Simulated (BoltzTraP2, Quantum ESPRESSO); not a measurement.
## Band extrema and thermoelectric coefficients of LaN

Aim: where do the bands of LaN have their extrema, how heavy are electrons and holes, and what Seebeck coefficient follows?

Calculated with Quantum ESPRESSO 7.5; DFT LDA, scalar-relativistic, plane waves, GBRV ultrasoft pseudopotentials.

### 1. Starting point

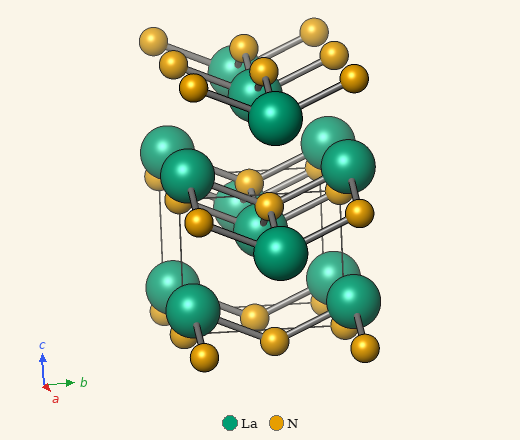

The cell as given, slightly off an axis (lanthanum teal, nitrogen orange). 2×1×2 cells are drawn. Some periodic images of atoms are drawn too.

### 2. A first look on a coarse mesh

A cheap first run: it tells metal from semiconductor and sets the mesh and the occupations of what follows.

Input file probe.in:

```
&control
   calculation = 'scf'
   prefix = 'x'
   outdir = './tmp'
   pseudo_dir = './pseudo'
   tprnfor = .true.
   tstress = .true.
   verbosity = 'high'
/
&system
   ibrav = 0
   nat = 4
   ntyp = 2
   ecutwfc = 45.0
   ecutrho = 270.0
   occupations = 'smearing'
   smearing = 'gaussian'
   degauss = 0.01
/
&electrons
   conv_thr = 1.0d-07
   mixing_beta = 0.7
   electron_maxstep = 100
/
ATOMIC_SPECIES
 La    138.9055  La.upf
 N      14.0070  N.upf
CELL_PARAMETERS angstrom
     4.458485000    0.000000000    0.000000000
     0.000000000    4.458485000    0.000000000
     0.000000000    0.000000000    3.756109000
ATOMIC_POSITIONS crystal
 La     0.500000000   0.000000000   0.261490000
 La     0.000000000   0.500000000   0.738510000
 N      0.500000000   0.500000000   0.000000000
 N      0.000000000   0.000000000   0.000000000
K_POINTS automatic
 4 4 6 0 0 0
```

Run with:

```bash
OMP_NUM_THREADS=1 mpirun -n 4 pw.x -nk 4 -in probe.in > probe.out
```

What it wrote:

```text
Program PWSCF v.7.5

     This program is part of the open-source Quantum ESPRESSO suite
     for quantum simulation of materials; please cite
         "P. Giannozzi et al., J. Phys.:Condens. Matter 21 395502 (2009);
         "P. Giannozzi et al., J. Phys.:Condens. Matter 29 465901 (2017);
         "P. Giannozzi et al., J. Chem. Phys. 152 154105 (2020);
     in publications or presentations arising from this work. More details at

     Message from routine setup:
     using ibrav=0 with symmetry is DISCOURAGED, use correct ibrav instead

     G-vector sticks info
     --------------------
     sticks:   dense  smooth     PW     G-vecs:    dense   smooth      PW
     Sum        1533    1005    305                37713    20515    3433

     Using Slab Decomposition

     bravais-lattice index     =            0
     lattice parameter (alat)  =       8.4253  a.u.
     unit-cell volume          =     503.8594 (a.u.)^3
     number of atoms/cell      =            4
     number of atomic types    =            2
     number of electrons       =        32.00
     number of Kohn-Sham states=           20
     kinetic-energy cutoff     =      45.0000  Ry
     charge density cutoff     =     270.0000  Ry
     scf convergence threshold =      1.0E-07
     mixing beta               =       0.7000
     number of iterations used =            8  plain     mixing
     Exchange-correlation= SLA  PZ   NOGX NOGC
                           (   1   1   0   0   0   0   0)

     celldm(1)=   8.425316  celldm(2)=   0.000000  celldm(3)=   0.000000
     celldm(4)=   0.000000  celldm(5)=   0.000000  celldm(6)=   0.000000

     crystal axes: (cart. coord. in units of alat)
               a(1) = (   1.000000   0.000000   0.000000 )
               a(2) = (   0.000000   1.000000   0.000000 )
               a(3) = (   0.000000   0.000000   0.842463 )

     reciprocal axes: (cart. coord. in units 2 pi/alat)
               b(1) = (  1.000000  0.000000  0.000000 )
               b(2) = (  0.000000  1.000000  0.000000 )
               b(3) = (  0.000000  0.000000  1.186996 )

     PseudoPot. # 1 for La read from file:
     ./pseudo/La.upf
     Pseudo is Ultrasoft + core correction, Zval = 11.0
     Using radial grid of  995 points,  8 beta functions with:
                l(1) =   0
                l(2) =   0
                l(3) =   1
                l(4) =   1
                l(5) =   2
                l(6) =   2
                l(7) =   3
                l(8) =   3
     Q(r) pseudized with  8 coefficients,  rinner =    1.700   1.700   1.700
                                                       1.700   1.700   1.700
                                                       1.700

     PseudoPot. # 2 for N  read from file:
     ./pseudo/N.upf
     Pseudo is Ultrasoft + core correction, Zval =  5.0
     Using radial grid of  729 points,  4 beta functions with:
                l(1) =   0
                l(2) =   0
                l(3) =   1
                l(4) =   1
     Q(r) pseudized with  8 coefficients,  rinner =    0.900   0.900   0.900

     atomic species   valence    mass     pseudopotential
     La               11.00   138.90550     La( 1.00)
     N                 5.00    14.00700     N ( 1.00)

     16 Sym. Ops., with inversion, found ( 8 have fractional translation)

                                    s                        frac. trans.

      isym =  1     identity

 cryst.   s( 1) = (     1          0          0      )
                  (     0          1          0      )
                  (     0          0          1      )

 cart.    s( 1) = (  1.0000000  0.0000000  0.0000000 )
                  (  0.0000000  1.0000000  0.0000000 )
                  (  0.0000000  0.0000000  1.0000000 )

      isym =  2     180 deg rotation - cart. axis [0,0,1]

 cryst.   s( 2) = (    -1          0          0      )
                  (     0         -1          0      )
                  (     0          0          1      )

 cart.    s( 2) = ( -1.0000000  0.0000000  0.0000000 )
                  (  0.0000000 -1.0000000  0.0000000 )
                  (  0.0000000  0.0000000  1.0000000 )

      isym =  3     180 deg rotation - cart. axis [0,1,0]

 cryst.   s( 3) = (    -1          0          0      )    f =(  0.5000000 )
                  (     0          1          0      )       ( -0.5000000 )
                  (     0          0         -1      )       (  0.0000000 )

 cart.    s( 3) = ( -1.0000000  0.0000000  0.0000000 )    f =(  0.5000000 )
                  (  0.0000000  1.0000000  0.0000000 )       ( -0.5000000 )
                  (  0.0000000  0.0000000 -1.0000000 )       (  0.0000000 )

      isym =  4     180 deg rotation - cart. axis [1,0,0]

 cryst.   s( 4) = (     1          0          0      )    f =(  0.5000000 )
                  (     0         -1          0      )       (  0.5000000 )
                  (     0          0         -1      )       (  0.0000000 )

 cart.    s( 4) = (  1.0000000  0.0000000  0.0000000 )    f =(  0.5000000 )
                  (  0.0000000 -1.0000000  0.0000000 )       (  0.5000000 )
                  (  0.0000000  0.0000000 -1.0000000 )       (  0.0000000 )

      isym =  5     180 deg rotation - cart. axis [1,1,0]

 cryst.   s( 5) = (     0          1          0      )
                  (     1          0          0      )
                  (     0          0         -1      )

 cart.    s( 5) = (  0.0000000  1.0000000  0.0000000 )
                  (  1.0000000  0.0000000  0.0000000 )
                  (  0.0000000  0.0000000 -1.0000000 )

      isym =  6     180 deg rotation - cart. axis [1,-1,0]

 cryst.   s( 6) = (     0         -1          0      )
                  (    -1          0          0      )
                  (     0          0         -1      )

 cart.    s( 6) = (  0.0000000 -1.0000000  0.0000000 )
                  ( -1.0000000  0.0000000  0.0000000 )
                  (  0.0000000  0.0000000 -1.0000000 )

      isym =  7      90 deg rotation - cart. axis [0,0,-1]

 cryst.   s( 7) = (     0         -1          0      )    f =(  0.5000000 )
                  (     1          0          0      )       (  0.5000000 )
                  (     0          0          1      )       (  0.0000000 )

 cart.    s( 7) = (  0.0000000  1.0000000  0.0000000 )    f =(  0.5000000 )
                  ( -1.0000000  0.0000000  0.0000000 )       (  0.5000000 )
                  (  0.0000000  0.0000000  1.0000000 )       (  0.0000000 )

      isym =  8      90 deg rotation - cart. axis [0,0,1]

 cryst.   s( 8) = (     0          1          0      )    f =(  0.5000000 )
[...]
occupation numbers
[...]
k = 0.2500 0.2500 0.1978 (  2574 PWs)   bands (ev):

[...]
occupation numbers
[...]
k = 0.2500 0.2500 0.3957 (  2580 PWs)   bands (ev):

[...]
occupation numbers
[...]
k = 0.2500 0.2500-0.5935 (  2564 PWs)   bands (ev):

[...]
occupation numbers
[...]
k = 0.2500-0.5000 0.0000 (  2568 PWs)   bands (ev):

[...]
occupation numbers
[...]
k = 0.2500-0.5000 0.1978 (  2576 PWs)   bands (ev):

[...]
occupation numbers
[...]
k = 0.2500-0.5000 0.3957 (  2572 PWs)   bands (ev):

[...]
occupation numbers
[...]
k = 0.2500-0.5000-0.5935 (  2552 PWs)   bands (ev):

[...]
occupation numbers
[...]
k =-0.5000-0.5000 0.0000 (  2560 PWs)   bands (ev):

[...]
13.4464  13.4464  14.0706  14.0706

     occupation numbers
[...]
0.0000   0.0000   0.0000   0.0000

          k =-0.5000-0.5000 0.1978 (  2596 PWs)   bands (ev):

[...]
13.8193  13.8193  14.3609  14.3609

     occupation numbers
[...]
0.0000   0.0000   0.0000   0.0000

          k =-0.5000-0.5000 0.3957 (  2556 PWs)   bands (ev):

   -19.4288 -19.4288  -4.6869  -4.6869  -3.6230  -3.6230  -3.1634  -3.1634
     2.0509   2.0509   9.7038   9.7038  10.4134  10.4134  10.5938  10.5938
    14.4349  14.4350  14.5356  14.5356

     occupation numbers
     1.0000   1.0000   1.0000   1.0000   1.0000   1.0000   1.0000   1.0000
     1.0000   1.0000   1.0000   1.0000   1.0000   1.0000   1.0000   1.0000
     0.0000   0.0000   0.0000   0.0000

          k =-0.5000-0.5000-0.5935 (  2568 PWs)   bands (ev):

   -19.4112 -19.4112  -4.4070  -4.4070  -3.8126  -3.8126  -3.4696  -3.4696
     2.0461   2.0461  10.0145  10.0145  10.4583  10.4583  10.4841  10.4841
    14.4908  14.4908  14.5157  14.5157

     occupation numbers
     1.0000   1.0000   1.0000   1.0000   1.0000   1.0000   1.0000   1.0000
     1.0000   1.0000   1.0000   1.0000   1.0000   1.0000   1.0000   1.0000
     0.0000   0.0000   0.0000   0.0000

     the Fermi energy is    12.7253 ev

!    total energy              =    -245.10622256 Ry
     estimated scf accuracy    <       0.00000002 Ry
     smearing contrib. (-TS)   =      -0.00000000 Ry
     internal energy E=F+TS    =    -245.10622256 Ry

     The total energy is F=E-TS. E is the sum of the following terms:
     one-electron contribution =      -2.42289412 Ry
     hartree contribution      =      20.88472307 Ry
     xc contribution           =    -108.64666716 Ry
     ewald contribution        =    -154.92138435 Ry

     convergence has been achieved in  14 iterations

     negative rho (up, down):  1.080E-01 0.000E+00

     Forces acting on atoms (cartesian axes, Ry/au):

     atom    1 type  1   force =     0.00000000    0.00000000   -0.00813923
     atom    2 type  1   force =     0.00000000    0.00000000    0.00813923
     atom    3 type  2   force =     0.00000000    0.00000000    0.00000000
     atom    4 type  2   force =     0.00000000    0.00000000    0.00000000
     The non-local contrib.  to forces
     atom    1 type  1   force =     0.00000000    0.00000000    0.21706237
     atom    2 type  1   force =     0.00000000    0.00000000   -0.21706237
     atom    3 type  2   force =     0.00000000    0.00000000    0.00000000
     atom    4 type  2   force =     0.00000000    0.00000000   -0.00000000
     The ionic contribution  to forces
     atom    1 type  1   force =     0.00000000   -0.00000000    3.15025150
     atom    2 type  1   force =    -0.00000000   -0.00000000   -3.15025150
     atom    3 type  2   force =     0.00000000    0.00000000    0.00000000
     atom    4 type  2   force =    -0.00000000   -0.00000000    0.00000000
     The local contribution  to forces
     atom    1 type  1   force =     0.00000000    0.00000000   -3.40170432
     atom    2 type  1   force =     0.00000000    0.00000000    3.40170432
     atom    3 type  2   force =     0.00000000    0.00000000   -0.00000000
     atom    4 type  2   force =     0.00000000    0.00000000    0.00000000
     The core correction contribution to forces
[...]
The Hubbard contrib.    to forces
     atom    1 type  1   force =     0.00000000    0.00000000    0.00000000
     atom    2 type  1   force =     0.00000000    0.00000000    0.00000000
     atom    3 type  2   force =     0.00000000    0.00000000    0.00000000
     atom    4 type  2   force =     0.00000000    0.00000000    0.00000000
     The SCF correction term to forces
     atom    1 type  1   force =     0.00000000   -0.00000000    0.00006021
     atom    2 type  1   force =    -0.00000000    0.00000000   -0.00006021
     atom    3 type  2   force =     0.00000000    0.00000000    0.00000000
     atom    4 type  2   force =    -0.00000000    0.00000000   -0.00000000

     Total force =     0.011511     Total SCF correction =     0.000085

     Computing stress (Cartesian axis) and pressure

     negative rho (up, down):  1.080E-01 0.000E+00
          total   stress  (Ry/bohr**3)                   (kbar)     P=      -63.21
  -0.00047163   0.00000000   0.00000000          -69.38        0.00        0.00
   0.00000000  -0.00047163   0.00000000            0.00      -69.38        0.00
   0.00000000   0.00000000  -0.00034573            0.00        0.00      -50.86

     kinetic stress (kbar)  11348.96      0.00      0.00
                                0.00  11348.96      0.00
                                0.00      0.00  11007.13

     local   stress (kbar)   1680.34      0.00     -0.00
                                0.00   1680.34      0.00
                               -0.00      0.00  10470.37

     nonloc. stress (kbar)    990.41      0.00      0.00
                                0.00    990.41      0.00
                                0.00      0.00   1109.68

     hartree stress (kbar)   3070.22     -0.00      0.00
                               -0.00   3070.22     -0.00
                                0.00     -0.00    -43.01

     exc-cor stress (kbar)  20335.81      0.00      0.00
                                0.00  20335.81      0.00
                                0.00      0.00  20335.81

     corecor stress (kbar) -24229.70     -0.00     -0.00
                               -0.00 -24229.70      0.00
                               -0.00      0.00 -24231.37

     ewald   stress (kbar) -13265.43      0.00      0.00
                                0.00 -13265.43     -0.00
                                0.00     -0.00 -18699.47

     hubbard stress (kbar)      0.00      0.00      0.00
                                0.00      0.00      0.00
[...]
DFT-D   stress (kbar)      0.00      0.00      0.00
[...]
XDM     stress (kbar)      0.00      0.00      0.00
[...]
dft-nl  stress (kbar)      0.00      0.00      0.00
                                0.00      0.00      0.00
                                0.00      0.00      0.00

     TS-vdW  stress (kbar)      0.00      0.00      0.00
                                0.00      0.00      0.00
                                0.00      0.00      0.00

     MDB     stress (kbar)      0.00      0.00      0.00
                                0.00      0.00      0.00
                                0.00      0.00      0.00

     3D-RISM stress (kbar)      0.00      0.00      0.00
                                0.00      0.00      0.00
                                0.00      0.00      0.00

     Writing all to output data dir ./tmp/x.save/ :
     XML data file, charge density, pseudopotentials, collected wavefunctions

   JOB DONE.
```

It took 13 s on 4 MPI ranks of Arm Neoverse V2, shared host; peak memory 0.16 GiB; 52 s of CPU time.

A gap read on the k-mesh alone can miss the band edges.

Numbers from this step:

```yaml
free_energy: -3334.8400 eV
energy_per_atom: -833.7100 eV
volume_per_atom: 18.67 Å³
pressure: -6.321 GPa
gap_on_the_ground_state_mesh: 1.597 eV
```

Force by atom:

| atom | x (eV/Å) | y (eV/Å) | z (eV/Å) | size |
| --- | --- | --- | --- | --- |
| La1 | 0.000 | 0.000 | -0.209 | 0.209 |
| La2 | 0.000 | 0.000 | 0.209 | 0.209 |
| N3 | 0.000 | 0.000 | 0.000 | 0.000 |
| N4 | 0.000 | 0.000 | 0.000 | 0.000 |

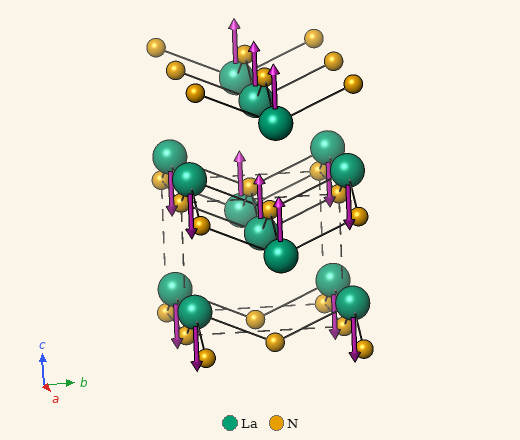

Force as arrows, the longest 0.209 eV/Å. 2×1×2 cells are drawn. Some periodic images of atoms are drawn too.

The cell starts stretched (-6.3 GPa), and the mesh shows a gap of 1.60 eV.

(Part 1 of 7 ends here.)

[Launcher and loader lines and one remark on files are left out of these logs.]

[Logs are printed without paths, hosts, clocks, repeated set-up lines and the standing remarks that a program may print on its own settings, such as how far it seeks lower states.]

[Hosts, paths, dates, database ids (printed as entryN), source tags and the programs' standing remarks are cut or masked in the printed files.]
